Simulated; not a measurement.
# Which axis? Three views of LaPd₃B

LaPd₃B (space group Cmcm, No. 63), a = 5.743 Å, b = 6.765 Å and c = 8.481 Å. The picture shows the structure after relaxing cell and atoms with PBEsol.

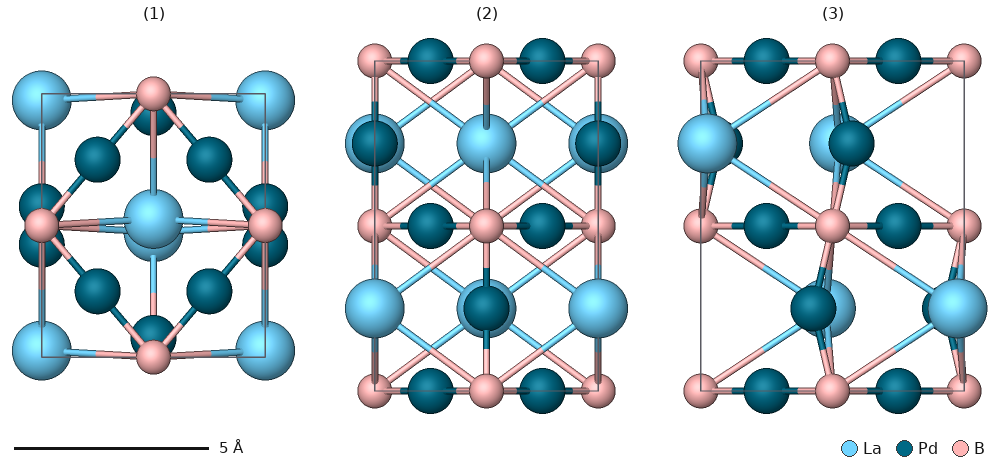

**Panel (1) looks down which axis?** Down c: its outline is spanned by a and b (5.74 by 6.77 Å), which the scale bar confirms.

**Panel (2) looks down which axis?** Down b: its outline is spanned by a and c (5.74 by 8.48 Å), which the scale bar confirms.

**Panel (3) looks down which axis?** Down a: its outline is spanned by b and c (6.77 by 8.48 Å), which the scale bar confirms.

Atoms that lie behind one another merge in such a view: the 36 balls drawn show at 23 places down a, 21 places down b and 20 places down c.

Cost of the run (cell relaxation, PBEsol, LaBPd3, 10 atoms, k-mesh 8×8×4, cutoff 420 eV): 76 s of wall time on 4 threads of Arm Neoverse V1, shared host.
